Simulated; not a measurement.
**Geometry relaxation, with input and output: BaTiO3**

BaTiO3 (Amm2, 10 atoms in the cell), computed with DFT r2SCAN+U, scalar-relativistic, plane waves, PAW, Ueff = 4 eV on Ti d, no spin polarisation.

The structure derives from a Materials Project entry. It belongs to a series of runs on one base structure; here: 0 of 6 O sites taken by S, cell and atoms relaxed. Figures and captions count atoms from 1; the log counts them from 0 in places.

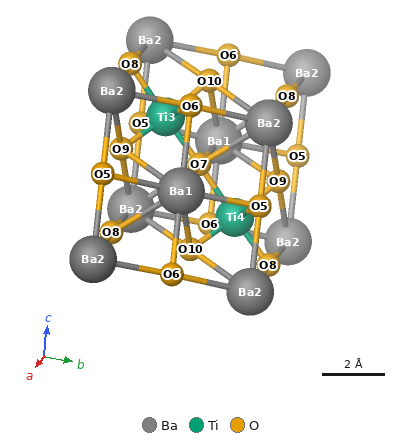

*The starting structure (ball-and-stick view of the cell of the calculation, seen slightly off an axis; atoms are numbered from 1 in the order of the input). An atom can appear more than once, as a periodic image.*

### The input
```yaml
crystal:
  lattice:
    - [3.9952000749, -2.8423626126, -2.8479748706]
    - [-3.9952000749, -2.8423626126, 2.8479748706]
    - [-3.9952000749, 2.8423626126, -2.8479748706]
  atoms:
    - { symbol: Ba, position: [0.9988550609, 0.5, 0.4988550609] }
    - { symbol: Ba, position: [0.9988550609, 1.0, 0.9988550609] }
    - { symbol: Ti, position: [0.489692167, 0.25, 0.739692167] }
    - { symbol: Ti, position: [0.489692167, 0.75, 0.239692167] }
    - { symbol: O, position: [0.015169705, 0.0036758875, 0.5114938174] }
    - { symbol: O, position: [0.015169705, 0.5036758875, 0.0114938174] }
    - { symbol: O, position: [0.5078179299, 0.4963241125, 0.5114938174] }
    - { symbol: O, position: [0.5078179299, 0.9963241125, 0.0114938174] }
    - { symbol: O, position: [0.5085651372, 0.0, 0.5085651372] }
    - { symbol: O, position: [0.5085651372, 0.5, 0.0085651372] }
basis:
  ecutwfc: 500
kpoints:
  mp_grid: { grid: [6, 6, 6] }
hamiltonian:
  xc: r2scan
  hubbard: { sites: [{ species: Ti, l: d, u_eff: 4.0 }] }
scf:
  occupations: { method: gaussian, width: 0.02 }
output:
  forces: true
  stress: true
  eigenvalues: true
relax:
  adjacent_minimum: "off"
  f_tol: 0.015
  max_steps: 60
  cell: { stress_tol: 0.15 }
```

Run on 2 threads of Intel Xeon @ 2.50GHz (Skylake/Cascade Lake), 192 GiB of memory available, shared host.

Command:
```bash
dft run input.yaml --threads 2 --pin off --max-ram 5120MiB --backend cpu --events-out ev --progress --plain --runs-dir out
```

### The program's output
```
Ba: projections on atomic orbitals take those of the free atom [Kr 4d10] 5s2 5p6 6s2, of charge +0.00 (hamiltonian.pseudopotentials.projection_atoms); the dataset's partial waves leave at most 9.7e-6 of an orbital's norm unspanned inside its sphere
Ti: projections on atomic orbitals take those of the free atom [Ne] 3s2 3p6 3d2 4s2, of charge +0.00 (hamiltonian.pseudopotentials.projection_atoms); the dataset's partial waves leave at most 4.1e-7 of an orbital's norm unspanned inside its sphere
O: projections on atomic orbitals take those of the free atom [He] 2s2 2p4, of charge +0.00 (hamiltonian.pseudopotentials.projection_atoms); the dataset's partial waves leave at most 1.9e-8 of an orbital's norm unspanned inside its sphere
Engine: dft, x86_64-unknown-linux-gnu
Pseudopotentials: kind: paw
Pseudopotential: Ba, paw, valence charge 10, recommended cutoff 500 eV (meta_gga), Ba.paw
Pseudopotential: Ti, paw, valence charge 12, recommended cutoff 500 eV (meta_gga), Ti.paw
Pseudopotential: O, paw, valence charge 6, recommended cutoff 500 eV (meta_gga), O.paw
Functional definition: r2SCAN
  parameter k0 = 0.174
  parameter k1 = 0.065
  parameter a1 = 4.9479
  exchange = r2scan_x(k0 = k0, k1 = k1, a1 = a1)
  correlation = r2scan_c
Crystal: 10 atoms, lattice volume = 129.364 Å³
Basis set: ecut = 500 eV, 3287 PW (Γ), exchange–correlation on 180×180×180 points (64 copies of the dense FFT grid, shifted against one another)
Bands: 50, of which v1, the nominal top of the filled ones, is band 40 counted from 1 (39 counted from 0)
Symmetry: 8 space group operations
Space group: Amm2 (ITA 38), of the structure as read, at distance tolerance 5.1e-5 Å
k-points: 46 of 216 (time reversal used)
Non-local potential: Ba, projectors of the file, l = 0: 3, l = 1: 2, l = 2: 2, l = 3: 2
Non-local potential: Ti, projectors of the file, l = 0: 3, l = 1: 2, l = 2: 3, l = 3: 1
Non-local potential: O, projectors of the file, l = 0: 2, l = 1: 2, l = 2: 1
PAW form: soft (Blöchl's): semilocal exchange-correlation on the pseudo side does not see the compensation charge
PAW frozen core: Ba, regenerated for the run's functional (the file was generated under x = pbe(κ = 0.804, μ = 0.2195149727645171), c = pbe(β = 0.06672455060314922))
PAW frozen core: Ti, regenerated for the run's functional (the file was generated under x = pbe(κ = 0.804, μ = 0.2195149727645171), c = pbe(β = 0.06672455060314922))
PAW frozen core: O, regenerated for the run's functional (the file was generated under x = pbe(κ = 0.804, μ = 0.2195149727645171), c = pbe(β = 0.06672455060314922))
PAW one-centre angular grid: Ba, 302 points (default); XC on 160 Gauss nodes
PAW one-centre angular grid: Ti, 590 points (default); XC on 160 Gauss nodes
PAW one-centre angular grid: O, 302 points (default); XC on 160 Gauss nodes
Initial density: superposition of atomic densities (chi_scale 0.1, normalization cell, long waves of neutral atoms under a Hubbard term (reshape's long-wave potential 0.00 eV rms, cloud 2.81 Å wide))
Initial wavefunctions: pseudopotential atomic-orbital guess
Functional: x = r2scan, c = r2scan; τ floored in thin density (d = 2e-4 eV/Å³)
SCF iter   1: F=—  HF=-20361.665344 eV  |F-HF|=—  |Δ(HF+E_count)|=         —  Δρ=6.81e-2  dr2=8.40e0  dr2_τ=7.32e-1  ethr=3.10e-3  ⟨swp⟩=7.0  Hψ=10277  notcnv=0  defer=1
preconditioner: auto → Resta (q_TF=auto, 2.518 Å⁻¹)  ε∞=4.7  [insulator: Δε(μ)=4.266 eV  Ē_g=13.130 eV  σ=0.020 eV  W_gap=1.00  n_scr=26 (ndim 8)  ℏωp=25.3 eV  f_vac=0.000  D(μ)=0.00/eV (n_scr^D=0)  ε∞_Penn≈4.7]
SCF iter   2: F=—  HF=-20360.853136 eV  |F-HF|=—  |Δ(HF+E_count)|=   8.12e-1  Δρ=3.42e-2  dr2=1.22e0  dr2_τ=1.94e-1  ethr=3.10e-3  ⟨swp⟩=4.1  Hψ=5322  notcnv=0  defer=130
SCF iter   3: F=—  HF=-20360.857888 eV  |F-HF|=—  |Δ(HF+E_count)|=   4.75e-3  Δρ=1.37e-2  dr2=2.58e-1  dr2_τ=2.27e-2  ethr=1.52e-3  ⟨swp⟩=2.3  Hψ=3363  notcnv=0  defer=130
SCF iter   4: F=—  HF=-20360.880356 eV  |F-HF|=—  |Δ(HF+E_count)|=   2.25e-2  Δρ=5.99e-3  dr2=3.80e-2  dr2_τ=5.84e-3  ethr=3.22e-4  ⟨swp⟩=3.2  Hψ=4149  notcnv=0  defer=115
SCF iter   5: F=—  HF=-20360.879985 eV  |F-HF|=—  |Δ(HF+E_count)|=   3.72e-4  Δρ=1.91e-3  dr2=4.59e-3  dr2_τ=3.89e-4  ethr=4.75e-5  ⟨swp⟩=4.6  Hψ=4965  notcnv=0  defer=100
SCF iter   6: F=—  HF=-20360.879767 eV  |F-HF|=—  |Δ(HF+E_count)|=   2.17e-4  Δρ=4.70e-4  dr2=3.23e-4  dr2_τ=2.58e-5  ethr=5.74e-6  ⟨swp⟩=2.5  Hψ=3939  notcnv=0  defer=100
SCF iter   7: F=—  HF=-20360.879756 eV  |F-HF|=—  |Δ(HF+E_count)|=   1.11e-5  Δρ=2.18e-4  dr2=6.17e-5  dr2_τ=5.31e-6  ethr=4.04e-7  ⟨swp⟩=2.0  Hψ=3137  notcnv=0  defer=100
SCF iter   8: F=—  HF=-20360.879848 eV  |F-HF|=—  |Δ(HF+E_count)|=   9.12e-5  Δρ=3.87e-5  dr2=1.13e-6  dr2_τ=2.35e-7  ethr=7.72e-8  ⟨swp⟩=2.0  Hψ=3465  notcnv=0  defer=100
SCF iter   9: F=-20360.879848 eV  HF=-20360.879848 eV  |F-HF|=3.16e-8  |Δ(HF+E_count)|=   7.53e-7  Δρ=5.85e-6  dr2=2.34e-8  dr2_τ=5.41e-9  ethr=1.25e-10  ⟨swp⟩=11.5  Hψ=12346  notcnv=0
SCF 1 converged in 9 iterations: F = -20360.879848 eV  dr2 = 2.34e-8
  greatest PAW one-centre occupation: 1.000 electrons in one spin orbital (limit 2), on the Ti atom at site 3 (counted from 0), in its partial waves of l = 0
relax step   1: F+E_penalty+E_count = -20360.87984832 eV  Δ(F+E_penalty+E_count) = +0.000e0 eV  max|allowed force component| = 4.197e-3 eV/Å  Δτ_max = 0.0000 Å  P = +0.003 GPa  Ω = 129.364 Å³  (9 SCF iters, dr2 threshold 1.00e-7 eV, accepted)
Initial density: handed on by an earlier stage of this run
Initial wavefunctions: pseudopotential atomic-orbital guess (no wavefunctions were taken with the density)
iter 1 solved again at ethr=1.03e-7 eV; its pass at ethr=3.10e-3 eV (dr2=8.27e-5 eV) is discarded
SCF iter   1: F=—  HF=-20360.879746 eV  |F-HF|=—  |Δ(HF+E_count)|=         —  Δρ=6.03e-6  dr2=2.42e-8  dr2_τ=5.35e-9  ethr=1.03e-7  ⟨swp⟩=3.2  Hψ=15608  notcnv=0
eigensolver tolerance schedule: the retry pair's looser diagonalisation over-reported the residual by 3417.56 of it (diagonalisation noise at 0.13 of the residual, at the tolerance the schedule requests for it); recorded, not acted on — ethr = c·dr2/N_el stays at c = 1.0e-1
preconditioner: auto → Resta (q_TF=auto, 2.518 Å⁻¹)  ε∞=5.3  [insulator: Δε(μ)=2.825 eV  Ē_g=12.636 eV  σ=0.020 eV  W_gap=1.00  n_scr=26 (ndim 8)  ℏωp=26.1 eV  f_vac=0.000  D(μ)=0.00/eV (n_scr^D=0)  ε∞_Penn≈5.3]
SCF iter   2: F=—  HF=-20360.879848 eV  |F-HF|=—  |Δ(HF+E_count)|=   1.02e-4  Δρ=3.56e-6  dr2=9.96e-9  dr2_τ=1.42e-9  ethr=3.02e-11  ⟨swp⟩=2.8  Hψ=4525  notcnv=0
SCF iter   3: F=—  HF=-20360.879848 eV  |F-HF|=—  |Δ(HF+E_count)|=   1.49e-8  Δρ=2.10e-6  dr2=4.95e-9  dr2_τ=6.46e-10  ethr=1.25e-11  ⟨swp⟩=2.0  Hψ=4039  notcnv=0
SCF iter   4: F=-20360.879848 eV  HF=-20360.879848 eV  |F-HF|=4.00e-11  |Δ(HF+E_count)|=  5.97e-10  Δρ=2.47e-7  dr2=5.73e-11  dr2_τ=8.21e-12  ethr=1.12e-12  ⟨swp⟩=3.2  Hψ=9101  notcnv=0
SCF 2 converged in 4 iterations: F = -20360.879848 eV  dr2 = 5.73e-11
relax step   2: F+E_penalty+E_count = -20360.87984832 eV  Δ(F+E_penalty+E_count) = -3.598e-9 eV  max|allowed force component| = 4.218e-3 eV/Å  Δτ_max = 0.0000 Å  P = +0.003 GPa  Ω = 129.364 Å³  stress off target by 9.19e-3 GPa  SCF on the basis re-selected at this cell (its energy is not comparable with the rows above)  (4 SCF iters)
```

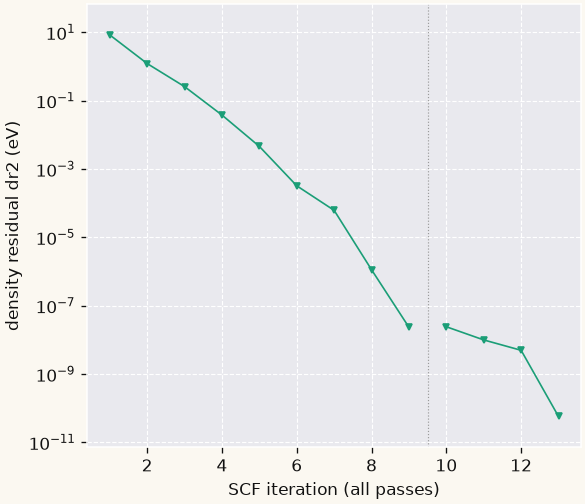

*Convergence of the self-consistent field: density residual dr2 against the SCF iteration. The dotted lines part the SCF passes of the relaxation: geometry steps, rejected trials and re-solves on a re-selected basis.*

The passes take 9 and 4 iterations.

```
basis re-selected at this cell: Δ(F+E_penalty+E_count) = -3.598e-9 eV, ΔP = +0.000 GPa vs the last step (what re-selecting the basis moved, of the pressure what is left beyond the Pulay correction that the steps carried, after the strain that the cell walked since its last selection, with what the two solves' SCF thresholds leave and, on support functions, any second-order correction that the steps lacked; it is no measure of the basis error at this ecutwfc). This SCF's stress stands 9.19e-3 GPa from its target on what of the cell is left free (relax.cell.stress_tol is 1.50e-1 GPa) and its largest allowed force component is 4.22e-3 eV/Å (relax.f_tol is 1.50e-2 eV/Å): within both
SCF converged after 4 iterations
Free energy (F): -20360.879848 eV
Harris-Foulkes:  -20360.879848 eV  (|F-HF|=4.00e-11)
Internal energy: -20360.879848 eV  (E = F + TS)
E sigma→0 (E₀):  -20360.879848 eV
Fermi energy:    11.454098 eV
--- Per-component energies (eV) ---
  E_band       = -362.195429
  E_kinetic    = 1946.455564
  E_local      = -4210.722595  (includes V_loc(G=0)·N_el)
  E_nonlocal   = 395.937459
  E_hartree    = 1638.128961
  E_xc         = -951.284303
  E_vxc        = -1209.232887  (∫ρ·V_xc dr)
  E_hubbard    = 6.522917  (on-site DFT+U / exact-exchange correction)
  E_vhub       = 4.607723  (the Hubbard potential's part of the band-sum identity)
  E_paw        = -13568.326847  (= ΣΔE_a)
  E_vpaw       = -639.001448  (= ΣTr[D̂ρ^β])
  E_aug_tail   = 0.006326  (compensation charges beyond the density's cutoff)
  E_vtau       = 73.496332  (kinetic-family band-sum trace: ∫τ·v_τ [+ j·A + Jᵃ·Aᵃ] dr)
  E_ewald      = -5617.039602
  E_core_change = -0.557728  (= ΣΔE_core)
  E_smearing   = -0.000000  (= −TS)
  E_closure    = -0.000000  (closes the sum)
  Σ components = -20360.879848   (vs F -20360.879848, Δ=0.00e0)
--- Forces (eV/Å), atoms counted from 1 ---
  atom   1  Ba     0.00000000    -0.00000000     0.00019889
  atom   2  Ba     0.00000000    -0.00000000     0.00019889
  atom   3  Ti    -0.00000000    -0.00000000    -0.00421886
  atom   4  Ti    -0.00000000    -0.00000000    -0.00421886
  atom   5  O      0.00000000     0.00057517     0.00125515
  atom   6  O      0.00000000     0.00057517     0.00125515
  atom   7  O      0.00000000    -0.00057517     0.00125515
  atom   8  O      0.00000000    -0.00057517     0.00125515
  atom   9  O      0.00000000     0.00000000     0.00150705
  atom  10  O      0.00000000    -0.00000000     0.00150705
  max |Σ_I F_I| component: 5.22e-6 eV/Å
--- Stress (GPa, compression-positive) ---
       -0.003604       0.000000       0.000000
        0.000000       0.009189       0.000000
        0.000000       0.000000       0.004271
  P = ⅓ Tr σ = 0.0033 GPa (0.033 kbar)
--- Band table (eV; the first three rows and the last of 46) ---
  k-point 0: bands = ["-49.8504", "-49.8481", "-25.0002", "-24.9958", "-24.9782", "-24.9599", "-24.9554", "-24.9337", "-15.3498", "-15.0751", "-7.8195", "-7.0940", "-7.0646", "-6.9772", "-6.9728", "-6.9191", "-0.8056", "-0.7711", "-0.7680", "-0.1352", "-0.1350", "-0.1217", "5.3728", "6.1652", "6.1711", "7.5826", "7.5875", "7.6074", "7.7891", "7.8010", "7.8057", "8.7923", "8.8047", "8.8816", "9.7263", "9.7505", "9.7544", "9.9648", "10.0336", "10.0414", "12.8668", "12.9309", "12.9678", "14.2067", "14.2476", "14.7754", "14.7778", "14.8275", "15.6557", "15.7459"]
  k-point 1: bands = ["-49.8502", "-49.8482", "-24.9976", "-24.9931", "-24.9752", "-24.9628", "-24.9580", "-24.9368", "-15.3254", "-15.0856", "-7.8155", "-7.0929", "-7.0854", "-7.0629", "-6.9883", "-6.9486", "-0.7111", "-0.6862", "-0.5641", "-0.1274", "-0.1233", "-0.0082", "5.5380", "6.2605", "6.2619", "7.3310", "7.4982", "7.5150", "7.5635", "7.7723", "7.7881", "8.5305", "8.5570", "8.9352", "9.2849", "9.6074", "9.6615", "9.7980", "9.8572", "9.9405", "13.0602", "13.0797", "13.1436", "14.5363", "14.5429", "14.6621", "14.6848", "14.7171", "16.0339", "16.1185"]
  k-point 2: bands = ["-49.8498", "-49.8486", "-24.9904", "-24.9856", "-24.9704", "-24.9671", "-24.9654", "-24.9450", "-15.2623", "-15.1213", "-7.7678", "-7.3558", "-7.0849", "-7.0531", "-7.0248", "-6.9892", "-0.5010", "-0.4790", "-0.1524", "-0.1465", "-0.0919", "0.2270", "5.9287", "6.5165", "6.5183", "6.7463", "7.2258", "7.2430", "7.2454", "7.7454", "7.7626", "8.0810", "8.0914", "8.4058", "9.1216", "9.3744", "9.4243", "9.4642", "9.5258", "9.7100", "13.4362", "13.5137", "13.5313", "14.3527", "14.4056", "14.4123", "15.2689", "15.3037", "16.9470", "16.9566"]
  k-point 45: bands = ["-49.8487", "-49.8483", "-25.0025", "-24.9981", "-24.9829", "-24.9580", "-24.9535", "-24.9304", "-15.2187", "-15.1276", "-8.0028", "-7.4111", "-7.1253", "-7.1233", "-7.0670", "-6.8508", "-0.1710", "-0.1682", "0.0585", "0.0630", "0.2387", "0.2523", "5.6177", "5.9289", "6.1607", "6.2143", "7.1782", "7.1917", "7.5528", "7.5600", "8.0030", "8.0622", "8.1803", "8.4181", "8.4749", "9.0895", "9.1180", "9.1453", "9.1713", "9.9167", "13.0569", "14.2343", "14.2500", "14.2575", "14.2688", "14.2911", "14.5490", "15.0975", "16.1344", "17.7748"]
Occupation matrices written to [file]
--- Relaxed structure (1 steps of the walk, 1 accepted, 1 SCFs on fresh bases) ---
  F+E_penalty+E_count = -20360.87984832 eV   max|allowed force component| = 4.218e-3 eV/Å   (the final SCF, on the basis selected at the relaxed cell)
  cell:  # Å, volume = 129.3642 Å³
    - [3.9952000749, -2.8423626126, -2.8479748706]
    - [-3.9952000749, -2.8423626126, 2.8479748706]
    - [-3.9952000749, 2.8423626126, -2.8479748706]
  atoms:
    - { symbol: Ba, position: [0.9988550609, 0.49999999999999994, 0.4988550608999999] }
    - { symbol: Ba, position: [0.9988550609, 1.0, 0.9988550609] }
    - { symbol: Ti, position: [0.4896921670000001, 0.24999999999999997, 0.7396921670000001] }
    - { symbol: Ti, position: [0.48969216700000007, 0.75, 0.239692167] }
    - { symbol: O, position: [0.015169704950000001, 0.0036758875250000045, 0.511493817425] }
    - { symbol: O, position: [0.01516970495000003, 0.503675887525, 0.011493817424999914] }
    - { symbol: O, position: [0.5078179299, 0.496324112475, 0.5114938174250001] }
    - { symbol: O, position: [0.5078179299000002, 0.9963241124750002, 0.01149381742499997] }
    - { symbol: O, position: [0.5085651372, -0.0, 0.5085651372] }
    - { symbol: O, position: [0.5085651372, 0.5, 0.008565137199999993] }
```

### Trajectory as extended XYZ (Å, eV, eV/Å), 2 frames, from step=1 to step=2
```
10
Lattice="3.9952 -2.8424 -2.8480 -3.9952 -2.8424 2.8480 -3.9952 2.8424 -2.8480" Properties=species:S:1:pos:R:3:forces:R:3 step=1 energy=-20360.87985 pressure_GPa=0.00
Ba    0.0000   -2.8424   -2.8415    0.0000   0.0000   0.0002
Ba   -3.9952   -2.8424   -2.8415    0.0000   0.0000   0.0002
Ti   -1.9976    0.0000   -2.7893    0.0000   0.0000  -0.0042
Ti   -1.9976   -2.8424    0.0587    0.0000   0.0000  -0.0042
O    -1.9976    1.4003   -1.4895    0.0000   0.0006   0.0013
O    -1.9976   -1.4421    1.3585    0.0000   0.0006   0.0013
O    -1.9976   -1.4003   -1.4895    0.0000  -0.0006   0.0013
O    -1.9976   -4.2426    1.3585    0.0000  -0.0006   0.0013
O     0.0000    0.0000   -2.8968    0.0000   0.0000   0.0015
O     0.0000   -2.8424   -0.0488    0.0000   0.0000   0.0015
10
Lattice="3.9952 -2.8424 -2.8480 -3.9952 -2.8424 2.8480 -3.9952 2.8424 -2.8480" Properties=species:S:1:pos:R:3:forces:R:3 step=2 energy=-20360.87985 pressure_GPa=0.00
Ba    0.0000   -2.8424   -2.8415    0.0000   0.0000   0.0002
Ba   -3.9952   -2.8424   -2.8415    0.0000   0.0000   0.0002
Ti   -1.9976    0.0000   -2.7893    0.0000   0.0000  -0.0042
Ti   -1.9976   -2.8424    0.0587    0.0000   0.0000  -0.0042
O    -1.9976    1.4003   -1.4895    0.0000   0.0006   0.0013
O    -1.9976   -1.4421    1.3585    0.0000   0.0006   0.0013
O    -1.9976   -1.4003   -1.4895    0.0000  -0.0006   0.0013
O    -1.9976   -4.2426    1.3585    0.0000  -0.0006   0.0013
O     0.0000    0.0000   -2.8968    0.0000   0.0000   0.0015
O     0.0000   -2.8424   -0.0488    0.0000   0.0000   0.0015
```

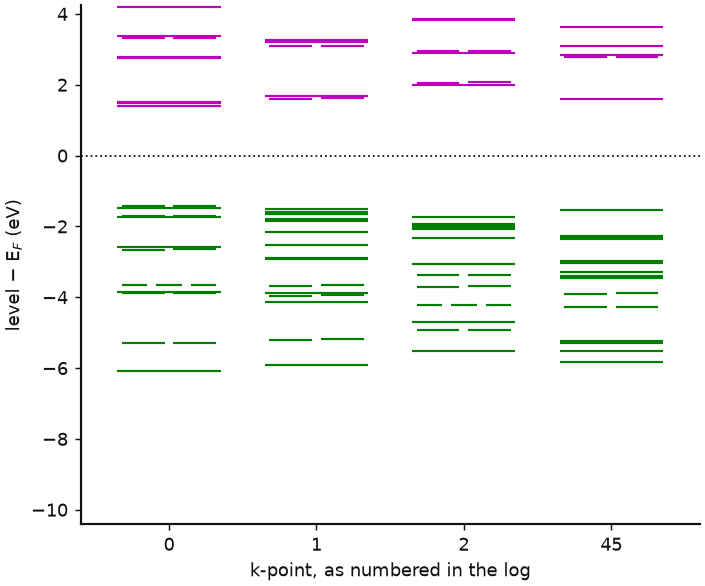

*Kohn–Sham levels near the Fermi level (dotted) at the few k-points that the log prints; levels within 0.02 eV of each other stand side by side.*

Among these points the highest filled and lowest empty levels are 2.83 eV apart, which is the gap on the mesh.

### Key numbers

| quantity | value |
| --- | --- |
| outcome | converged |
| space group (tolerance 0.01 Å) | Amm2 (38) |
| electrons treated | 80 |
| free energy | −20360.8798 eV |
| Fermi energy | 11.454 eV |
| gap on the k-point mesh | 2.83 eV |
| pressure | 0.00 GPa |
| final volume | 129.36 Å³ |
| largest force (length of the vector) at the end | 0.004 eV/Å |
| final cell | a = 5.670 Å, b = 5.670 Å, c = 5.670 Å, α = 90.41°, β = 119.70°, γ = 119.83° |
| wall time | 80 s (CPU time 2.6 min) |
| peak memory | 1.2 GiB |
